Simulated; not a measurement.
# Vibrational modes of AgI

AgI, hexagonal, space group P6₃mc (No. 186). The arrows show how the atoms move in one of the vibrations at the zone centre; half a period later all arrows turn round. Modes computed with PBE+D3(BJ) by linear response (a plane-wave cutoff of 420 eV and 6 × 6 × 4 k-points), at the computed lattice constants.

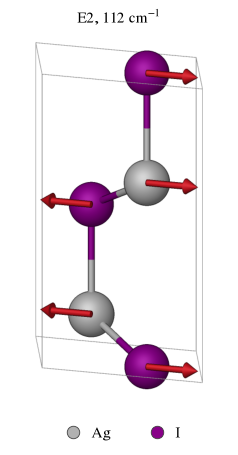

The E2 mode at 112 cm⁻¹ is twofold, so the motion can also point elsewhere; in it I has 54 % of the kinetic energy. It absorbs no infrared light.

Measured cost: 3.6 min on 4 threads of Arm Neoverse N1, shared host (DFPT phonons, PBE+D3(BJ), AgI, 4 atoms, k-mesh 6×6×4, cutoff 420 eV).
